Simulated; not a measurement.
# Al 3p states at the surface of Al

A free-standing slab of Al with (110) faces, 12 atomic layers thick. Calculated with the PBEsol functional (a plane-wave cutoff of 420 eV and 10 × 14 × 1 k-points). Curves are smoothed (Gaussian, σ = 0.15 eV).

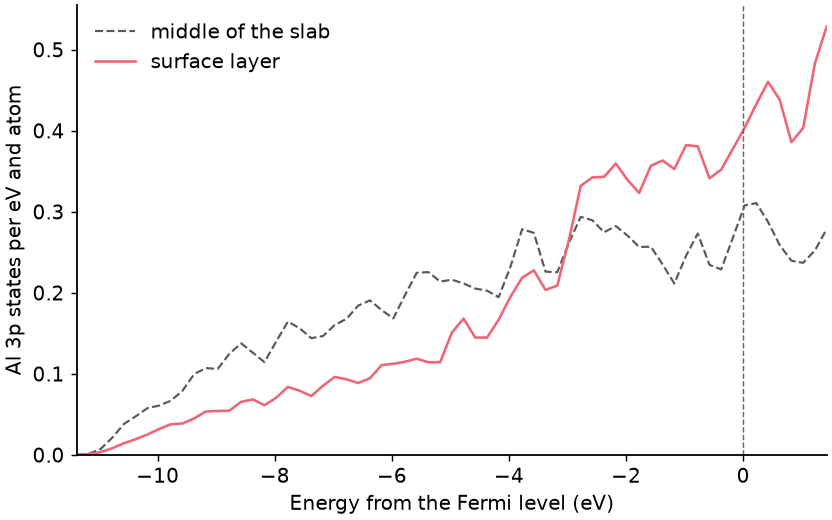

In the range drawn the filled Al 3p states of a surface atom lie at −3.25 eV on average, those of an atom in the middle of the slab at −4.31 eV. At the Fermi level the surface atom has 0.40 Al 3p states per eV, the inner one 0.30.

So thin a slab has no true bulk in its middle.

The run (SCF, states at listed k-points, fields at the nuclei and DOS, PBEsol, Al, 12 atoms, k-mesh 10×14×1, cutoff 420 eV) took 34 s on 2 threads of Arm Neoverse V2, shared host.
